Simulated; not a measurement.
# Band structure of BP

BP, hexagonal, space group P6₃mc (No. 186), with a = 3.158 Å and c = 5.241 Å. The plot shows bands calculated with the LDA functional (a plane-wave cutoff of 420 eV and 12 × 12 × 6 k-points). Dots are the computed points. Zero is the top of the valence band.

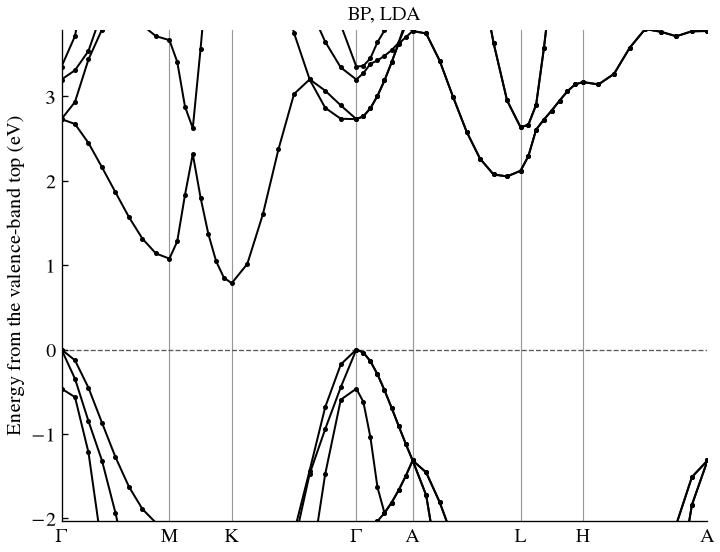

## Questions

1. Where on the path is the highest filled state?
2. Where does the lowest empty state lie?
3. Is the gap on this path direct, and how large is it?

## Answers

1. At Γ.
2. At K.
3. Indirect, 0.79 eV; the smallest vertical gap is 2.73 eV.

Gaps from LDA tend to fall short of measured ones, often by a third or more. BP normally takes another structure (F4̄3m).

Measured cost of the runs behind these results (LDA, BP, 4 atoms, k-mesh 12×12×6, cutoff 420 eV), all on 2 threads of Intel Xeon Platinum 8259CL at 2.50GHz (Skylake/Cascade Lake), shared host:

| run | dense mesh | wall time |
| --- | --- | --- |
| cell relaxation | – | 4.7 s |
| SCF, dense-mesh levels and bands, from a saved state | 24×24×12 | 11 s |
